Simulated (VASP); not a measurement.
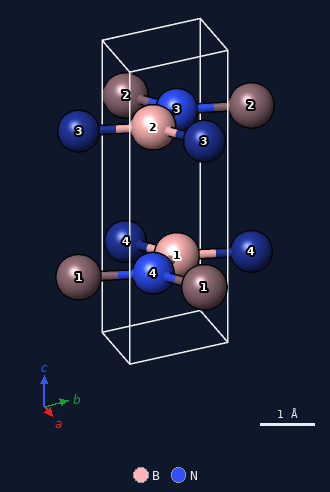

*The structure (ball-and-stick view of the cell of the calculation, seen slightly off an axis; neighbours outside the cell are drawn fainter; atoms are numbered from 1 in the order of the input).*

Near neighbours in the crystal (not all of them lie inside the picture): B has 3 N at 1.43 Å; N has 3 B at 1.43 Å.

Run report: BN, Born-charge calculation (part 1 of 2)

- system: BN (P6₃/mmc, 4 atoms in the cell)
- method: Kohn-Sham DFT of a periodic cell, LDA, VASP PAW LDA potentials, recommended, no spin polarisation (VASP 6.6.1)

The structure derives from an entry of the Crystallography Open Database.

## OSZICAR
```
N       E                     dE             d eps       ncg     rms          rms(c)
DAV:   1     0.283898485349E+02    0.28390E+02   -0.70255E+03   880   0.930E+02
DAV:   2    -0.400325990881E+02   -0.68422E+02   -0.61652E+02  1208   0.208E+02
DAV:   3    -0.422581470074E+02   -0.22255E+01   -0.22123E+01  1116   0.387E+01
DAV:   4    -0.422724860784E+02   -0.14339E-01   -0.14335E-01  1052   0.339E+00
DAV:   5    -0.422726378165E+02   -0.15174E-03   -0.15171E-03  1096   0.339E-01    0.112E+01
DAV:   6    -0.389284311401E+02    0.33442E+01   -0.77948E+00   948   0.226E+01    0.533E+00
DAV:   7    -0.385466535946E+02    0.38178E+00   -0.53306E-01  1052   0.582E+00    0.313E+00
DAV:   8    -0.384474915051E+02    0.99162E-01   -0.24249E-01  1024   0.387E+00    0.322E-01
DAV:   9    -0.384450507747E+02    0.24407E-02   -0.82477E-03  1036   0.787E-01    0.172E-01
DAV:  10    -0.384449848117E+02    0.65963E-04   -0.31274E-04  1052   0.176E-01    0.223E-02
[... 127 further cycles ...]
RMM:   3    -0.261308445906E+00   -0.32232E-03   -0.18750E-03  1583   0.273E-01    0.872E-02
RMM:   4    -0.262431404182E+00   -0.11230E-02   -0.73872E-04  1611   0.172E-01    0.173E-02
RMM:   5    -0.262560170042E+00   -0.12877E-03   -0.82449E-06  1786   0.336E-02    0.408E-03
RMM:   6    -0.262613396208E+00   -0.53226E-04   -0.34754E-06  1829   0.781E-03    0.135E-03
RMM:   7    -0.262595388815E+00    0.18007E-04    0.14292E-06  1653   0.331E-03    0.197E-04
RMM:   8    -0.262594825988E+00    0.56283E-06    0.58789E-07  1869   0.596E-04    0.316E-05
RMM:   9    -0.262595278047E+00   -0.45206E-06    0.15127E-08  1801   0.132E-04    0.124E-05
RMM:  10    -0.262595330550E+00   -0.52503E-07   -0.49110E-09  1908   0.651E-05    0.152E-06
RMM:  11    -0.262595318709E+00    0.11841E-07    0.65654E-09  1664   0.526E-05    0.403E-07
RMM:  12    -0.262595315465E+00    0.32438E-08   -0.17441E-08  1257   0.497E-05    0.127E-07
 Linear response finished
```

## Parts of OUTCAR
```
SYSTEM = BN
   PREC = Accurate
   ENCUT = 350
   EDIFF = 1E-8
   ISMEAR = 0
   LREAL = .FALSE.
   LASPH = .TRUE.
   NELM = 80
   ISIF = 2
   GGA = CA
   LEPSILON = .TRUE.
   IBRION = 8
   NSW = 1

 ion  position               nearest neighbor table
   1  0.333  0.667  0.250-   4 1.43   4 1.43   4 1.43
   2  0.667  0.333  0.750-   3 1.43   3 1.43   3 1.43
   3  0.333  0.667  0.750-   2 1.43   2 1.43   2 1.43
   4  0.667  0.333  0.250-   1 1.43   1 1.43   1 1.43

  LATTYP: Found a hexagonal cell.
 ALAT       =     2.4722113173
 C/A-ratio  =     2.2782930369

  Lattice vectors:

 A1 = (   2.4722113173,   0.0000000000,   0.0000000000)
 A2 = (  -1.2361056587,   2.1409977996,   0.0000000000)
 A3 = (   0.0000000000,   0.0000000000,   5.6324218299)

Analysis of symmetry for initial positions (statically):
=====================================================================
 Subroutine PRICEL returns:
 Original cell was already a primitive cell.

 Routine SETGRP: Setting up the symmetry group for a
 hexagonal supercell.

 Subroutine GETGRP returns: Found 24 space group operations
 (whereof 12 operations were pure point group operations)
 out of a pool of 24 trial point group operations.

The static configuration has the point symmetry D_3d.
 The point group associated with its full space group is D_6h.

Analysis of symmetry for dynamics (positions and initial velocities):
=====================================================================
 Subroutine PRICEL returns:
 Original cell was already a primitive cell.

 Routine SETGRP: Setting up the symmetry group for a
 hexagonal supercell.

 Subroutine GETGRP returns: Found 24 space group operations
 (whereof 12 operations were pure point group operations)
 out of a pool of 24 trial point group operations.

The dynamic configuration has the point symmetry D_3d.
 The point group associated with its full space group is D_6h.

 Subroutine INISYM returns: Found 24 space group operations
 (whereof 12 operations are pure point group operations),
 and found     1 'primitive' translations

----------------------------------------------------------------------------------------

                                     Primitive cell

  volume of cell :      29.8124

  direct lattice vectors                    reciprocal lattice vectors
     2.472211317  0.000000000  0.000000000     0.404496166  0.233535971  0.000000000
    -1.236105659  2.140997800  0.000000000     0.000000000  0.467071942  0.000000000
     0.000000000  0.000000000  5.632421830     0.000000000  0.000000000  0.177543520

  length of vectors
     2.472211317  2.472211313  5.632421830     0.467071941  0.467071942  0.177543520

  position of ions in fractional coordinates (direct lattice)
     0.333333330  0.666666670  0.250000000
     0.666666670  0.333333330  0.750000000
     0.333333330  0.666666670  0.750000000
     0.666666670  0.333333330  0.250000000

  ion indices of the primitive-cell ions
   primitive index   ion index
                 1           1
                 2           2
                 3           3
                 4           4

----------------------------------------------------------------------------------------

 KPOINTS: regular mesh

Automatic generation of k-mesh.
 Grid dimensions read from file:
 generate k-points for:    9    9    4

 Generating k-lattice:

  Cartesian coordinates                     Fractional coordinates (reciprocal lattice)
     0.044944018  0.025948441  0.000000000     0.111111111  0.000000000  0.000000000
     0.000000000  0.051896882  0.000000000     0.000000000  0.111111111  0.000000000
     0.000000000  0.000000000  0.044385880     0.000000000  0.000000000  0.250000000

  Length of vectors
     0.051896882  0.051896882  0.044385880

  Shift w.r.t. Gamma in fractional coordinates (k-lattice)
     0.000000000  0.000000000  0.000000000

 Subroutine IBZKPT returns following result:
 ===========================================

 Found     36 irreducible k-points:

 Following reciprocal coordinates:
            Coordinates               Weight
  0.000000  0.000000  0.000000      1.000000
  0.111111  0.000000  0.000000      6.000000
  0.222222 -0.000000  0.000000      6.000000
  0.333333  0.000000  0.000000      6.000000
  0.444444 -0.000000  0.000000      6.000000
  0.111111  0.111111  0.000000      6.000000
  0.222222  0.111111  0.000000     12.000000
  0.333333  0.111111  0.000000     12.000000
  0.444444  0.111111  0.000000      6.000000
  0.222222  0.222222  0.000000      6.000000
  0.333333  0.222222  0.000000     12.000000
  0.333333  0.333333  0.000000      2.000000
  0.000000  0.000000  0.250000      2.000000
  0.111111  0.000000  0.250000     12.000000
  0.222222 -0.000000  0.250000     12.000000
  0.333333  0.000000  0.250000     12.000000
  0.444444 -0.000000  0.250000     12.000000
  0.111111  0.111111  0.250000     12.000000
  0.222222  0.111111  0.250000     24.000000
  0.333333  0.111111  0.250000     24.000000
  0.444444  0.111111  0.250000     12.000000
  0.222222  0.222222  0.250000     12.000000
  0.333333  0.222222  0.250000     24.000000
  0.333333  0.333333  0.250000      4.000000
 [... further k-points ...]
   k-points           NKPTS =     36   k-points in BZ     NKDIM =     36   number of bands    NBANDS=     12
   number of dos      NEDOS =    301   number of ions     NIONS =      4
   total plane-waves  NPLWV =   9216
   dimension x,y,z NGX =    16 NGY =   16 NGZ =   36
   dimension x,y,z NGXF=    32 NGYF=   32 NGZF=   72
   ions per type =               2   2
   NGX,Y,Z   is equivalent  to a cutoff of  10.76, 10.76, 10.63 a.u.
   NGXF,Y,Z  is equivalent  to a cutoff of  21.52, 21.52, 21.25 a.u.
 SYSTEM =  BN
   PREC   = accura    normal or accurate (medium, high low for compatibility)
   ISTART =      0    job   : 0-new  1-cont  2-samecut
   ICHARG =      2    charge: 1-file 2-atom 10-const
   ISPIN  =      1    spin polarized calculation?
   LNONCOLLINEAR =      F non collinear calculations
   LSORBIT =      F    spin-orbit coupling
   LASPH  =      T    aspherical Exc in radial PAW
   ENCUT  =  350.0 eV  25.72 Ry    5.07 a.u.   3.77  3.77  8.59*2*pi/ulx,y,z
   NELM   =     80;   NELMIN=  2; NELMDL= -5     # of ELM steps
   EDIFF  = 0.1E-07   stopping-criterion for ELM
   LREAL  =      F    real-space projection
   EDIFFG = 0.1E-06   stopping-criterion for IOM
   NSW    =      1    number of steps for IOM
   IBRION =      8    ionic relax: 0-MD 1-quasi-New 2-CG
   NFREE  =      0    steps in history (QN), initial steepest desc. (CG)
   ISIF   =      2    stress and relaxation
   ISYM   =      2    0-nonsym 1-usesym 2-fastsym
   POTIM  = 0.5000    time-step for ionic-motion
   TEBEG  =    0.0;   TEEND  =   0.0 temperature during run
   PSTRESS=    0.0 pullay stress
   NELECT =      16.0000    total number of electrons
   NUPDOWN=      -1.0000    fix difference up-down
   EMIN   =  10.00;   EMAX   =-10.00  energy-range for DOS
   EFERMI =   0.00;   METHOD = LEGACY
   ISMEAR =     0;   SIGMA  =   0.02  broadening in eV -4-tet -1-fermi 0-gaus
   EFERMI_NEDOS =   21; number of points for ismear=-14 and -15
   IALGO  =     38    algorithm
   IMIX   =      4    mixing-type and parameters
     AMIX     =   0.40;   BMIX     =  1.00
     AMIX_MAG =   1.60;   BMIX_MAG =  1.00
  volume/ion in A,a.u.               =       7.45        50.30
  Fermi-wavevector in a.u.,A,eV,Ry     =   1.330401  2.514093 24.081853  1.769966
  Thomas-Fermi vector in A             =   2.459490
   LORBIT       =      0    0 simple, 1 ext, 2 COOP (PROOUT), +10 PAW based schemes
   GGA     = CA    functional components
   LHFCALC =     F    Hartree Fock is set to
   AEXX    =    0.0000 exact exchange contribution
   IVDW    =     0    specifies the selected vdW correction
   LEPSILON=     T    determine dielectric tensor
   LRPA    =     F    only Hartree local field effects (RPA)
 non-spin polarized calculation
 Gauss-broadening in eV      SIGMA  =   0.02
  energy-cutoff  :      350.00
  volume of cell :       29.81
 maximum number of plane-waves:       462
 NGX is ok and might be reduce to    16
   NGX =  7   NGY =  7   NGZ = 17

--------------------------------------- Ionic step        1  -------------------------------------------

 number of electron      15.9999995 magnetization

 E-fermi :   4.1219     XC(G=0): -11.6252     alpha+bet :-13.5122

 val. band max:        3.9819605020   @ k =   0.3333   0.2222   0.0000
 cond. band min:       7.9996558021   @ k =   0.4444   0.1111   0.2500
 fundamental gap:      4.0176953002
 Fermi energy:         4.1219363929

 k-point     1 :       0.0000    0.0000    0.0000
  band No.  band energies     occupation
      1     -14.3416      2.00000
      2     -13.3872      2.00000
      3      -3.6249      2.00000
      4       0.8367      2.00000
      5       2.4772      2.00000
      6       2.4772      2.00000
      7       2.6487      2.00000
      8       2.6487      2.00000
      9      10.3979      0.00000
     10      15.4367      0.00000
     11      15.4367      0.00000
     12      15.8459      0.00000

 k-point     2 :       0.1111    0.0000    0.0000
  band No.  band energies     occupation
      1     -14.0872      2.00000
      2     -13.1548      2.00000
      3      -3.2762      2.00000
      4       1.1268      2.00000
      5       1.5098      2.00000
      6       1.7024      2.00000
      7       2.0102      2.00000
      8       2.2091      2.00000
      9      10.8196      0.00000
     10      15.1823      0.00000
     11      15.6288      0.00000
     12      15.8181      0.00000

 k-point     3 :       0.2222   -0.0000    0.0000
  band No.  band energies     occupation
      1     -13.3454      2.00000
      2     -12.4843      2.00000
      3      -2.2473      2.00000
      4      -0.7380      2.00000
      5      -0.4698      2.00000
      6       1.0239      2.00000
      7       1.2469      2.00000
      8       1.9465      2.00000
      9      11.8049      0.00000
     10      13.4144      0.00000
     11      14.4247      0.00000
     12      14.6330      0.00000

 k-point     4 :       0.3333    0.0000    0.0000
  band No.  band energies     occupation
      1     -12.2106      2.00000
      2     -11.4987      2.00000
      3      -3.2196      2.00000
      4      -2.8814      2.00000
      5      -0.6412      2.00000
      6       0.1113      2.00000
      7       0.3547      2.00000
      8       3.0782      2.00000
      9      10.3277      0.00000
     10      12.5480      0.00000
     11      12.9970      0.00000
     12      14.1631      0.00000

 k-point     5 :       0.4444   -0.0000    0.0000
  band No.  band energies     occupation
      1     -11.0312      2.00000
      2     -10.6423      2.00000
      3      -4.9865      2.00000
      4      -4.7354      2.00000
      5      -0.4046      2.00000
      6      -0.1481      2.00000
      7       1.1486      2.00000
      8       3.7573      2.00000
      9       8.1691      0.00000
     10      10.8159      0.00000
     11      13.8647      0.00000
     12      13.9187      0.00000

 [... the levels of 18 k-points are left out ...]

 k-point    24 :       0.3333    0.3333    0.2500
  band No.  band energies     occupation
      1     -10.0136      2.00000
      2     -10.0136      2.00000
      3      -4.5387      2.00000
      4      -4.1647      2.00000
      5      -3.2868      2.00000
      6      -3.2868      2.00000
      7       3.5947      2.00000
      8       3.5947      2.00000
      9       8.8067      0.00000
     10       8.8067      0.00000
     11      14.2802      0.00000
     12      17.2776      0.00000

 [... further k-points ...]

  FORCE on cell =-STRESS in cart. coord.  units (eV):
  Direction    XX          YY          ZZ          XY          YZ          ZX
  --------------------------------------------------------------------------------------
  -------------------------------------------------------------------------------------
  Total       -0.2886866     -0.2886866     -0.9963091      0.0000000      0.0000000     -0.0000000
  in kB      -15.5145854    -15.5145853    -53.5436134      0.0000000      0.0000000     -0.0000000
  external PRESSURE =     -28.1909280 kB  Pullay stress =       0.0000000 kB

 VOLUME and BASIS-vectors are now :
 -----------------------------------------------------------------------------
  energy-cutoff  :      350.00
  volume of cell :       29.81
      direct lattice vectors                 reciprocal lattice vectors
     2.472211317  0.000000000  0.000000000     0.404496166  0.233535971  0.000000000
    -1.236105659  2.140997800  0.000000000     0.000000000  0.467071942  0.000000000
     0.000000000  0.000000000  5.632421830     0.000000000  0.000000000  0.177543520

 POSITION                                       TOTAL-FORCE (eV/Angst)
 -----------------------------------------------------------------------------------
     -0.00000      1.42733      1.40811         0.000000      0.000000      0.000000
      1.23611      0.71367      4.22432        -0.000000      0.000000      0.000000
     -0.00000      1.42733      4.22432        -0.000000      0.000000      0.000000
      1.23611      0.71367      1.40811         0.000000     -0.000000      0.000000
 -----------------------------------------------------------------------------------
    total drift:                               -0.000002      0.000001      0.000000

  FREE ENERGIE OF THE ION-ELECTRON SYSTEM (eV)
  ---------------------------------------------------
  free  energy   TOTEN  =       -38.4449864378 eV
```

Timing: the VASP run behind this (4 atoms in its input) took 42 s of wall time on 4 MPI ranks of Intel Xeon Platinum 8375C (Ice Lake). The command was `mpirun -np 4 vasp_std > vasp.out`. The host was shared, so the time is rough.
